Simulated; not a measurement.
# How the atoms sit in BaTiO₃

BaTiO₃ (space group R3m, No. 160), with a = 5.576 Å and c = 6.841 Å. Cell and atoms were relaxed with LDA.

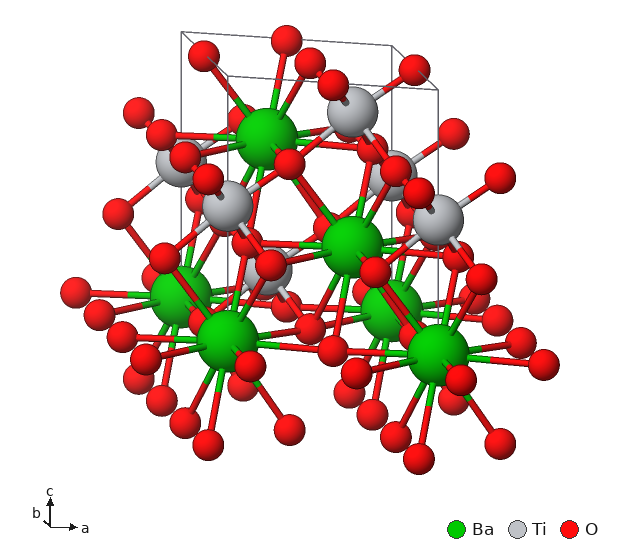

Thin lines mark the conventional cell. Atoms beyond the cell are drawn where they complete the neighbours of those inside.

Around each Ba lie twelve O, at the corners of a cuboctahedron, 2.74–2.84 Å away. Around each Ti lie six O, at the corners of a distorted octahedron, three at 1.89 Å and three at 2.06 Å. The BaO₁₂ cuboctahedra share faces and corners with one another. The TiO₆ octahedra share corners with one another. Each O is bound to four Ba and two Ti. The bonds link all atoms into one three-dimensional net.

With 3 formula units in a cell of 184.2 Å³ the density is 6.31 g/cm³.

Cost of the run (cell relaxation, LDA, BaTiO3, 5 atoms, k-mesh 8×8×8, cutoff 420 eV): 3 min of wall time on 4 threads of Arm Neoverse V1, shared host.
